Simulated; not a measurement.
## Magnetic state of hypothetical Gd2SbTe2 from several starts

Does hypothetical Gd2SbTe2 prefer parallel or opposed moments?

Method: PBE with U = 6 eV on Gd f; plane-wave spin-polarised DFT, collinear, default PAW files, relaxation of atoms and cell.

## 1. Starting point

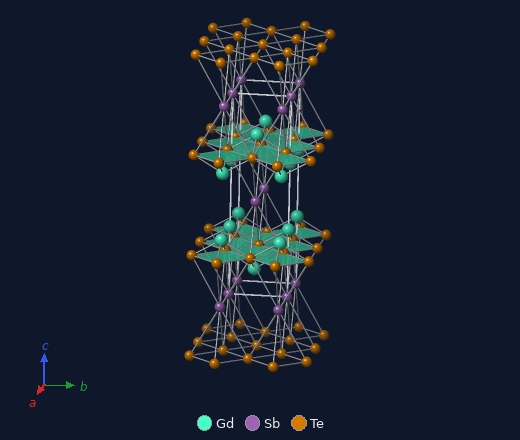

The starting structure, seen slightly off an axis (gadolinium teal, antimony purple, tellurium orange). 2×1×1 cells are drawn. This picture shows the conventional cell, with its axes. Some periodic images of atoms are drawn too.

## 2. A first, coarse relaxation

Cell and atoms are relaxed together, until forces and stress fall under their thresholds.

Input file input.yaml:

```yaml
crystal:
  lattice:
    - [-2.048314, 2.048314, 7.136814]
    - [2.048314, -2.048314, 7.136814]
    - [2.048314, 2.048314, -7.136814]
  atoms:
    - { symbol: Gd, position: [0.66636983, 0.66636983, 0.0], spin: 7.0 }
    - { symbol: Gd, position: [0.33363017, 0.33363017, 0.0], spin: 7.0 }
    - { symbol: Sb, position: [0.0, 0.0, 0.0] }
    - { symbol: Te, position: [0.75, 0.25, 0.5] }
    - { symbol: Te, position: [0.25, 0.75, 0.5] }
magnetization:
  spin_polarized: true
kpoints:
  mp_grid: { grid: [6, 6, 6] }
hamiltonian:
  xc: pbe
  hubbard: { sites: [{ species: Gd, l: f, u_eff: 6.0 }] }
scf:
  occupations: { method: fermi_dirac, width: 0.1 }
  lower_state_search: "off"
relax:
  adjacent_minimum: "off"
  f_tol: 0.05
  max_steps: 40
  cell: { stress_tol: 0.5 }
```

The run is started by

```
> dft run input.yaml --threads 2 --pin off --max-ram 5120MiB --backend cpu --events-out ev --progress --plain --runs-dir out
```

Numbers of over 12 decimals in the logs are rounded to 6 here.

Log:

```text
basis.fft_grid_basis auto: the FFT boxes are laid along the combinations [[1, 0, 1], [0, 1, 1], [0, 0, 1]] of the cell's own vectors, 4.097, 4.097 and 7.702 Å long. The dense box has 30×30×54 points. Along the cell's own vectors, as sized, it would have 54×54×54, 3.24 times as many. Of the 16 symmetry operations that the crystal satisfies within crystal.symmetry.tolerance (time reversal apart; of a slab, those that k [...]
Gd: projections on atomic orbitals take those of the free atom [Kr 4d10] 4f7 5s2 5p6 5d1 6s2, of charge +0.00 (hamiltonian.pseudopotentials.projection_atoms); the dataset's partial waves leave at most 2.5e-4 of an orbital's norm unspanned inside its sphere
Sb: projections on atomic orbitals take those of the free atom [Kr] 4d10 5s2 5p3, of charge +0.00 (hamiltonian.pseudopotentials.projection_atoms); the dataset's partial waves leave at most 3.6e-6 of an orbital's norm unspanned inside its sphere
Te: projections on atomic orbitals take those of the free atom [Kr] 4d10 5s2 5p4, of charge +0.00 (hamiltonian.pseudopotentials.projection_atoms); the dataset's partial waves leave at most 7.8e-6 of an orbital's norm unspanned inside its sphere
Engine: dft, aarch64-unknown-linux-gnu
Pseudopotentials: kind: paw
Pseudopotential: Gd, paw, valence charge 18, recommended cutoff 420 eV (normal), Gd.paw
Pseudopotential: Sb, paw, valence charge 15, recommended cutoff 420 eV (normal), Sb.paw
Pseudopotential: Te, paw, valence charge 16, recommended cutoff 420 eV (normal), Te.paw
Functional definition: PBE
  parameter kappa = 0.804
  parameter beta = 0.066725
  exchange = pbe_x(kappa = kappa, mu = beta*pi^2/3)
  correlation = pbe_c(beta = beta)
Crystal: 5 atoms, lattice volume = 119.773 Å³
Basis set: ecut = 420 eV, 2315 PW (Γ), FFT grids on a1+a3, a2+a3, a3, exchange–correlation on 60×60×108 points (8 copies of the dense FFT grid, shifted against one another)
Bands: 59, of which v1, the nominal top of the filled ones, is band 42 counted from 1 (41 counted from 0)
Symmetry: 16 space group operations
Space group: I4/mmm (ITA 139), of the structure as read, at distance tolerance 4.9e-5 Å
Magnetic group: BNS 139.531 (UNI 1191), of the structure as read, at distance tolerance 4.9e-5 Å
k-points: 30 of 216
Non-local potential: Gd, projectors of the file, l = 0: 3, l = 1: 2, l = 2: 2, l = 3: 3
Non-local potential: Sb, projectors of the file, l = 0: 2, l = 1: 2, l = 2: 2, l = 3: 2
Non-local potential: Te, projectors of the file, l = 0: 2, l = 1: 2, l = 2: 2, l = 3: 2
PAW form: soft (Blöchl's): semilocal exchange-correlation on the pseudo side does not see the compensation charge
PAW one-centre angular grid: Gd, 590 points (default); XC on 64 Gauss nodes
PAW one-centre angular grid: Sb, 590 points (default); XC on 64 Gauss nodes
PAW one-centre angular grid: Te, 590 points (default); XC on 64 Gauss nodes
Initial density: superposition of atomic densities (chi_scale 0.1, normalization cell, long waves kept (reshape's long-wave potential 0.00 eV rms))
Starting moments: Σ|m| = 14 μB on 2 of 5 sites
Initial wavefunctions: pseudopotential atomic-orbital guess
Functional: x = pbe(κ = 0.804, μ = 0.219515), c = pbe(β = 0.066725)
SCF iter   1: F=—  HF=-39089.934222 eV  |F-HF|=—  |Δ(HF+E_count)|=         —  Δρ=2.13e-1 (↑1.70e-1 ↓2.13e-1)  dr2=1.54e1  dr2_m=3.94e1  M=15.432 μB ∫|m|=15.684 μB  β_m=1.00  ethr=3.10e-3  ⟨swp⟩=6.9  Hψ=14848  notcnv=0  defer=5
preconditioner: auto → Kerker (q_TF=auto, 2.567 Å⁻¹)  [metal: Δε(μ)=0.004 eV  Ē_g=15.792 eV  σ=0.100 eV  W_gap=0.01  n_scr=32 (ndim 8)  ℏωp=26.1 eV  f_vac=0.000  D(μ)=4.75/eV (n_scr^D=34)]
spin=Collinear: Kerker preconditioning applied to the charge; magnetization (m = ρ↑ − ρ↓) channel mixes plain (no charge-response kernel on spin).
[...]
relax step   6: F+E_penalty+E_count = -39112.44296165 eV  Δ(F+E_penalty+E_count) = -1.854e-1 eV  max|allowed force component| = 6.184e-2 eV/Å  Δτ_max = 0.0928 Å  P = +1.684 GPa  Ω = 148.953 Å³  energy of the carried Pulay correction = -1.093e-2 eV  (9 SCF iters, dr2 threshold 5.00e-7 eV, accepted)
relax step   8: F+E_penalty+E_count = -39112.46289965 eV  Δ(F+E_penalty+E_count) = -2.771e-3 eV  max|allowed force component| = 9.825e-3 eV/Å  Δτ_max = 0.0001 Å  P = +0.099 GPa  Ω = 152.800 Å³  energy of the carried Pulay correction = -1.220e-2 eV  (6 SCF iters, dr2 threshold 5.00e-7 eV, accepted)
relax step  10: F+E_penalty+E_count = -39112.49264210 eV  Δ(F+E_penalty+E_count) = -1.971e-3 eV  max|allowed force component| = 1.132e-3 eV/Å  Δτ_max = 0.0040 Å  P = +0.055 GPa  Ω = 154.077 Å³  energy of the carried Pulay correction = -2.663e-4 eV  (7 SCF iters, dr2 threshold 5.00e-7 eV, accepted)
relax step  11: F+E_penalty+E_count = -39112.49289691 eV  Δ(F+E_penalty+E_count) = -2.548e-4 eV  max|allowed force component| = 1.267e-3 eV/Å  Δτ_max = 0.0000 Å  P = +0.052 GPa  Ω = 154.077 Å³  stress off target by 6.57e-2 GPa  SCF on the basis re-selected at this cell (its energy is not comparable with the rows above)  (5 SCF iters)
basis re-selected at this cell: Δ(F+E_penalty+E_count) = -2.548e-4 eV, ΔP = -0.002 GPa vs the last step (what re-selecting the basis moved, of the pressure what is left beyond the Pulay correction that the steps carried, after the strain that the cell walked since its last selection, with what the two solves' SCF thresholds leave and, on support functions, any second-order correction that the steps lacked; it is no m [...]
SCF converged after 5 iterations
Magnetization: 14.6793 μB (48.8397 up, 34.1603 down)
Absolute magnetization: 15.2002 μB (∫|ρ↑−ρ↓|, with the PAW one-centre terms)
Spin contamination: 0.1033 ħ² per cell (⟨S²⟩ above its minimum at these occupations)
Per-site moments (μB) at R_I (Å): [(7.246316, 1.306072), (7.246316, 1.306072), (-0.128601, 1.463048), (-0.046221, 1.294329), (-0.046221, 1.294329)]
Free energy (F): -39112.492897 eV
Harris-Foulkes:  -39112.492897 eV  (|F-HF|=3.64e-10)
Internal energy: -39112.433468 eV  (E = F + TS)
E sigma→0 (E₀):  -39112.463183 eV
Entropy (-TS):   -0.059429 eV (-11.886 meV/atom)
Fermi energy:    11.682574 eV
--- Per-component energies (eV) ---
  E_band       = -752.134408
  E_kinetic    = 1377.905472
  E_local      = -8326.486545  (includes V_loc(G=0)·N_el)
  E_nonlocal   = 313.070985
  E_hartree    = 4099.332118
  E_xc         = -856.573251
  E_vxc        = -814.434627  (∫ρ·V_xc dr)
  E_hubbard    = 0.148815  (on-site DFT+U / exact-exchange correction)
  E_vhub       = -41.820829  (the Hubbard potential's part of the band-sum identity)
  E_paw        = -26796.300331  (= ΣΔE_a)
  E_vpaw       = -1459.032537  (= ΣTr[D̂ρ^β])
  E_aug_tail   = -0.000370  (compensation charges beyond the density's cutoff)
  E_ewald      = -8923.530360
  E_smearing   = -0.059429  (= −TS)
  E_closure    = -0.000000  (closes the sum)
  Σ components = -39112.492897   (vs F -39112.492897, Δ=0.00e0)
--- Forces (eV/Å), atoms counted from 1 ---
  atom   1  Gd     0.00000000    -0.00000000     0.00126723
  atom   2  Gd    -0.00000000    -0.00000000    -0.00126723
  atom   3  Sb     0.00000000     0.00000000     0.00000000
  atom   4  Te     0.00000000     0.00000000     0.00000000
  atom   5  Te     0.00000000     0.00000000     0.00000000
  max |Σ_I F_I| component: 1.30e-18 eV/Å
--- Stress (GPa, compression-positive) ---
        0.065681       0.000000       0.000000
        0.000000       0.065681       0.000000
        0.000000       0.000000       0.026105
  P = ⅓ Tr σ = 0.0525 GPa (0.525 kbar)
Occupation matrices written to <dir>
--- Relaxed structure (9 steps of the walk, 9 accepted, 2 SCFs on fresh bases) ---
  F+E_penalty+E_count = -39112.49289691 eV   max|allowed force component| = 1.267e-3 eV/Å   (the final SCF, on the basis selected at the relaxed cell)
  cell:  # Å, volume = 154.0766 Å³
    - [-2.218736, 2.218736, 7.824662]
    - [2.218736, -2.218736, 7.824662]
    - [2.218736, 2.218736, -7.824662]
  atoms:
    - { symbol: Gd, position: [0.605660, 0.605660, 0] }
    - { symbol: Gd, position: [0.394340, 0.394340, 0] }
    - { symbol: Sb, position: [-2.3334425374372015e-18, -2.3334425374372015e-18, 0] }
    - { symbol: Te, position: [0.750000, 0.250000, 0.500000] }
    - { symbol: Te, position: [0.250000, 0.750000, 0.500000] }
```

The job ended after 3.7 min (2 threads of Arm Neoverse V1, shared host; peak memory 0.9 GiB).

Relaxation path:

| step | energy less that of the first step (eV) | largest force component (eV/Å) | pressure (GPa) | volume (Å³) |
| --- | --- | --- | --- | --- |
| 1 | 0.0000 | 17.8640 | 79.58 | 119.77 |
| 2 | -9.8357 | 11.6506 | 45.31 | 129.83 |
| 3 | -15.1969 | 7.1513 | 24.20 | 137.55 |
| 4 | -18.0254 | 3.8784 | 11.03 | 143.32 |
| 5 | -19.2145 | 1.2989 | 4.21 | 146.13 |
| 6 | -19.3999 | 0.0618 | 1.68 | 148.95 |
| 7 | -19.4171 | 0.0347 | 0.50 | 151.76 |
| 8 | -19.4198 | 0.0098 | 0.10 | 152.80 |
| 9* | -19.4476 | 0.0077 | 0.46 | 152.80 |
| 10 | -19.4496 | 0.0011 | 0.05 | 154.08 |
| 11* | -19.4498 | 0.0013 | 0.05 | 154.08 |

Relaxation steps marked * repeat the geometry before them on a plane-wave basis chosen anew for their cell, so energy and pressure can jump there.

The run keeps the 16 symmetry operations that it works with, so distortions that break them were not tested.

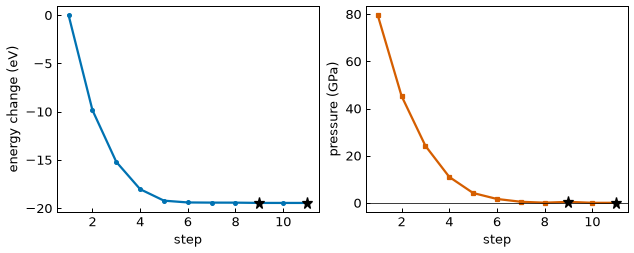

Energy and pressure along the relaxation. Stars mark steps on a basis chosen anew.

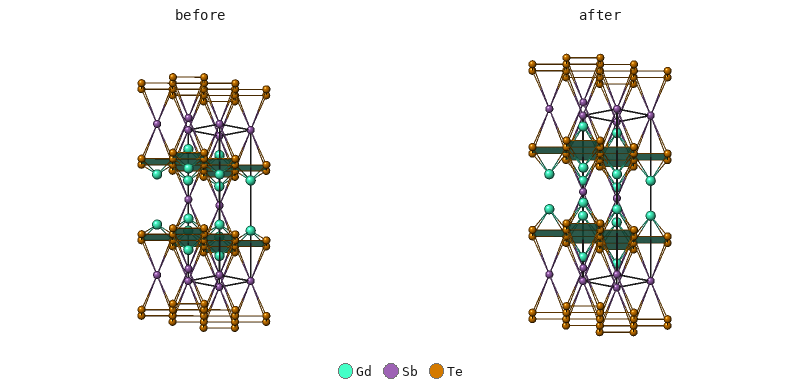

The structure before and after the relaxation, drawn at the same scale.

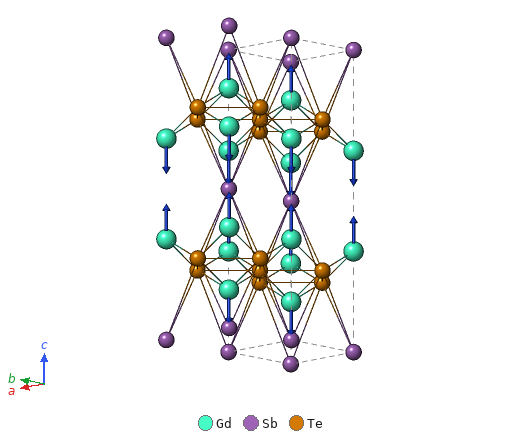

Displacements in the relaxation, exaggerated, measured against the changing cell; the longest in the cell stands for 0.95 Å. 1×2×1 conventional cells are drawn. Some periodic images of atoms are drawn too.

```
conventional cell, symmetrised  before   after   change
                         a (Å)   4.097   4.437   +8.3 %
                         b (Å)   4.097   4.437   +8.3 %
                         c (Å)  14.274  15.649   +9.6 %
              volume (Å³/atom)   23.95   30.82  +28.6 %
```

The atoms that moved most (Å, as changes of fractional coordinates times the final cell):

```
atom     dx     dy      dz  length
 Gd1  0.000  0.000  -0.950   0.950
 Gd2  0.000  0.000   0.950   0.950
```

Final coordinates:

```cif
data_structure
_symmetry_space_group_name_H-M 'P 1'
_symmetry_Int_Tables_number 1
_cell_length_a 8.4304
_cell_length_b 8.4304
_cell_length_c 8.4304
_cell_angle_alpha 149.482
_cell_angle_beta 149.482
_cell_angle_gamma 43.703
_cell_volume 154.08
loop_
_atom_site_label
_atom_site_type_symbol
_atom_site_fract_x
_atom_site_fract_y
_atom_site_fract_z
_atom_site_occupancy
Gd1 Gd 0.60566 0.60566 0.00000 1
Gd2 Gd 0.39434 0.39434 0.00000 1
Sb3 Sb 0.00000 0.00000 0.00000 1
Te4 Te 0.75000 0.25000 0.50000 1
Te5 Te 0.25000 0.75000 0.50000 1
```

The relaxation ends with a largest force component of 0.0013 eV/Å and a pressure of 0.05 GPa.

## 3. Relaxation

This relaxation starts from the cell in which the run before ended, with a plane-wave basis chosen for that cell.

input.yaml, the sections that differ from step 2:

```yaml
crystal:
  lattice:
    - [-2.2187358, 2.2187358, 7.8246619]
    - [2.2187358, -2.2187358, 7.8246619]
    - [2.2187358, 2.2187358, -7.8246619]
  atoms:
    - { symbol: Gd, position: [0.60566027, 0.60566027, 0.0], spin: 7.0 }
    - { symbol: Gd, position: [0.39433973, 0.39433973, 0.0], spin: 7.0 }
    - { symbol: Sb, position: [0.0, 0.0, 0.0] }
    - { symbol: Te, position: [0.75, 0.25, 0.5] }
    - { symbol: Te, position: [0.25, 0.75, 0.5] }
kpoints:
  mp_grid: { grid: [10, 10, 10] }
relax:
  adjacent_minimum: "off"
  f_tol: 0.01
  max_steps: 60
  cell: {}
# magnetization, hamiltonian, scf: as in step 2
```

Log:

```text
[...]
Crystal: 5 atoms, lattice volume = 154.077 Å³
Basis set: ecut = 420 eV, 3027 PW (Γ), FFT grids on a1+a3, a2+a3, a3, exchange–correlation on 60×60×120 points (8 copies of the dense FFT grid, shifted against one another)
Bands: 59, of which v1, the nominal top of the filled ones, is band 42 counted from 1 (41 counted from 0)
Symmetry: 16 space group operations
[...]
k-points: 102 of 1000
[...]
Starting moments: Σ|m| = 14 μB on 2 of 5 sites
[...]
SCF iter   1: F=—  HF=-39108.171541 eV  |F-HF|=—  |Δ(HF+E_count)|=         —  Δρ=1.94e-1 (↑1.60e-1 ↓1.94e-1)  dr2=9.44e0  dr2_m=4.38e1  M=15.374 μB ∫|m|=16.105 μB  β_m=1.00  ethr=3.10e-3  ⟨swp⟩=6.1  Hψ=44185  notcnv=0
[...]
SCF iter  15: F=-39112.501468 eV  HF=-39112.501468 eV  |F-HF|=2.76e-8  |Δ(HF+E_count)|=   2.53e-8  Δρ=2.29e-6 (↑2.09e-6 ↓2.29e-6)  dr2=4.47e-8  dr2_m=2.39e-9  M=14.668 μB ∫|m|=15.202 μB  ethr=1.20e-10  ⟨swp⟩=3.0  Hψ=47448  notcnv=0
SCF 1 converged in 15 iterations: F = -39112.501468 eV  dr2 = 4.47e-8
[...]
relax step   1: F+E_penalty+E_count = -39112.50146808 eV  Δ(F+E_penalty+E_count) = +0.000e0 eV  max|allowed force component| = 3.061e-2 eV/Å  Δτ_max = 0.0000 Å  P = -0.001 GPa  Ω = 154.077 Å³  (15 SCF iters, dr2 threshold 1.00e-7 eV, accepted)
[...]
relax step   2: F+E_penalty+E_count = -39112.50182374 eV  Δ(F+E_penalty+E_count) = -3.557e-4 eV  max|allowed force component| = 9.929e-3 eV/Å  Δτ_max = 0.0057 Å  P = -0.030 GPa  Ω = 154.027 Å³  energy of the carried Pulay correction = +9.778e-6 eV  (7 SCF iters, dr2 threshold 5.86e-8 eV, accepted)
[...]
relax step   3: F+E_penalty+E_count = -39112.50180809 eV  Δ(F+E_penalty+E_count) = +1.565e-5 eV  max|allowed force component| = 9.913e-3 eV/Å  Δτ_max = 0.0000 Å  P = -0.029 GPa  Ω = 154.027 Å³  stress off target by 3.18e-2 GPa  SCF on the basis re-selected at this cell (its energy is not comparable with the rows above)  (7 SCF iters)
basis re-selected at this cell: Δ(F+E_penalty+E_count) = +1.565e-5 eV, ΔP = +0.000 GPa vs the last step (what re-selecting the basis moved, of the pressure what is left beyond the Pulay correction that the steps carried, after the strain that the cell walked since its last selection, with what the two solves' SCF thresholds leave and, on support functions, any second-order correction that the steps lacked; it is no m [...]
SCF converged after 7 iterations
Magnetization: 14.6811 μB (48.8405 up, 34.1595 down)
Absolute magnetization: 15.2133 μB (∫|ρ↑−ρ↓|, with the PAW one-centre terms)
[...]
Per-site moments (μB) at R_I (Å): [(7.250242, 1.308386), (7.250242, 1.308386), (-0.128123, 1.461231), (-0.049261, 1.292762), (-0.049261, 1.292762)]
Free energy (F): -39112.501808 eV
[...]
Internal energy: -39112.442922 eV  (E = F + TS)
E sigma→0 (E₀):  -39112.472365 eV
Entropy (-TS):   -0.058886 eV (-11.777 meV/atom)
Fermi energy:    11.730195 eV
[...]
--- Forces (eV/Å), atoms counted from 1 ---
  atom   1  Gd     0.00000000     0.00000000     0.00991329
  atom   2  Gd     0.00000000     0.00000000    -0.00991329
  atom   3  Sb    -0.00000000     0.00000000    -0.00000000
  atom   4  Te     0.00000000     0.00000000     0.00000000
  atom   5  Te     0.00000000    -0.00000000     0.00000000
  max |Σ_I F_I| component: 2.71e-18 eV/Å
--- Stress (GPa, compression-positive) ---
       -0.031767      -0.000000       0.000000
       -0.000000      -0.031767       0.000000
        0.000000       0.000000      -0.024782
  P = ⅓ Tr σ = -0.0294 GPa (-0.294 kbar)
Occupation matrices written to <dir>
--- Relaxed structure (2 steps of the walk, 2 accepted, 1 SCFs on fresh bases) ---
[...]
cell:  # Å, volume = 154.0274 Å³
    - [-2.216050, 2.216050, 7.841136]
    - [2.216050, -2.216050, 7.841136]
    - [2.216050, 2.216050, -7.841136]
  atoms:
    - { symbol: Gd, position: [0.605295, 0.605295, 0] }
    - { symbol: Gd, position: [0.394705, 0.394705, 0] }
    - { symbol: Sb, position: [0, 0, 0] }
    - { symbol: Te, position: [0.750000, 0.250000, 0.500000] }
    - { symbol: Te, position: [0.250000, 0.750000, 0.500000] }
```

It took 4.2 min on 2 threads; peak memory 1.9 GiB; 8.1 min of CPU time.

Step by step:

| step | energy less that of the first step (eV) | largest force component (eV/Å) | pressure (GPa) | volume (Å³) |
| --- | --- | --- | --- | --- |
| 1 | 0.0000 | 0.0306 | 0.00 | 154.08 |
| 2 | -0.0004 | 0.0099 | -0.03 | 154.03 |
| 3* | -0.0003 | 0.0099 | -0.03 | 154.03 |

Relaxation steps marked * repeat the geometry before them on a plane-wave basis chosen anew for their cell, so energy and pressure can jump there.

The run keeps the 16 symmetry operations that it works with, so distortions that break them were not tested.

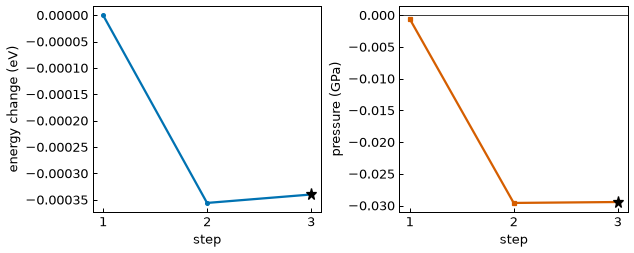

Energy and pressure along the relaxation. Stars mark steps on a basis chosen anew.

| conventional cell, symmetrised | before | after | change |
| --- | --- | --- | --- |
| a (Å) | 4.437 | 4.432 | -0.1 % |
| b (Å) | 4.437 | 4.432 | -0.1 % |
| c (Å) | 15.649 | 15.682 | +0.2 % |
| volume (Å³/atom) | 30.82 | 30.81 | -0.0 % |

Final coordinates:

```xyz
5
Lattice="-2.2160 2.2160 7.8411 2.2160 -2.2160 7.8411 2.2160 2.2160 -7.8411" Properties=species:S:1:pos:R:3 pbc="T T T"
Gd    0.0000    0.0000    9.4924
Gd    0.0000    0.0000    6.1899
Sb    0.0000    0.0000    0.0000
Te    0.0000    2.2160    3.9206
Te    2.2160    0.0000    3.9206
```

The cell shrank by 0.0 % in volume. First to last step the energy falls by 0.000 eV, across changes of basis; the largest move, 0.006 Å, is that of Gd1 and 1 other atom alike.

(Part 1 of 2 ends here.)

[Logs and program files are shortened in this print: banners, set-up blocks, solver, clock and traceback lines can be left out without a mark of their own.]

[Logs are printed without paths, hosts, clocks, repeated set-up lines and the standing remarks that a program may print on its own settings, such as how far it seeks lower states.]

[Hosts, paths, dates, database ids (printed as entryN), source tags and the programs' standing remarks are cut or masked in the printed files.]

[Where a cell is said to come from a database of computed structures, the database is the Materials Project.]
